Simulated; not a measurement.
# Phonon branches of NaH

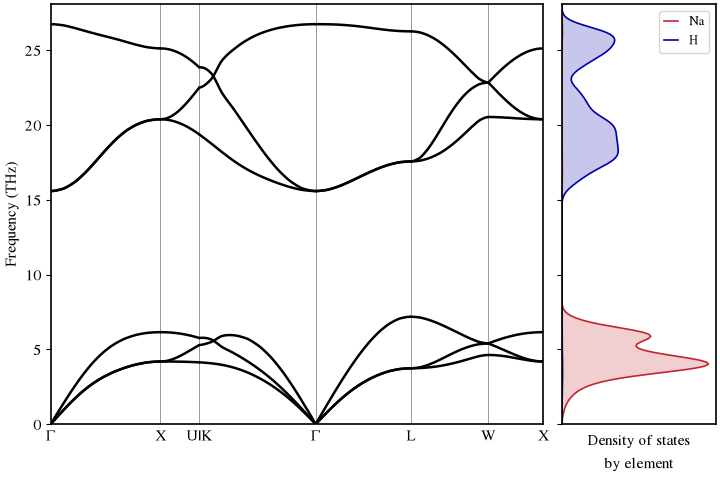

NaH in the cubic space group Fm3̄m, with a = 4.791 Å. The phonons were computed with PBEsol from force constants that density-functional perturbation theory gave on 4 × 4 × 4 wavevectors (a plane-wave cutoff of 420 eV and 8 × 8 × 8 k-points), at the computed lattice constants. The density of states is smoothed a little.

A gap from 7.18 to 15.58 THz parts the acoustic from the optical branches. Under the gap Na carries nearly 100 % of the kinetic energy, over it H carries nearly 100 %. The density of states peaks near 4.02 THz; half of all modes lie below 7.17 THz. The slopes of the acoustic branches next to Γ give speeds of sound towards X of 3.9 km/s for the two transverse waves and 5.7 km/s for the longitudinal one. With these modes the heat capacity at 300 K is 69 % of the Dulong–Petit value. The zero-point energy comes to 80 meV per atom. Close to Γ the long-range electric field of the longitudinal optical vibrations matters: towards X the highest mode starts at 26.73 THz, while without that field no zone-centre mode would lie above 15.58 THz.

| point | frequencies (THz) |
| --- | --- |
| Γ | 0.00 (3×), 15.58 (2×), 26.73 |
| X | 4.19 (2×), 6.15, 20.37 (2×), 25.11 |
| U, K | 4.13, 5.29, 5.76, 19.36, 22.49, 23.84 |
| L | 3.73 (2×), 7.18, 17.56 (2×), 26.25 |
| W | 4.62, 5.39 (2×), 20.53, 22.83 (2×) |

Cost of the run (DFPT phonons, PBEsol, NaH, 2 atoms, k-mesh 8×8×8, cutoff 420 eV, q-mesh 4×4×4): 22 s of wall time on 4 threads of Arm Neoverse V1, shared host.
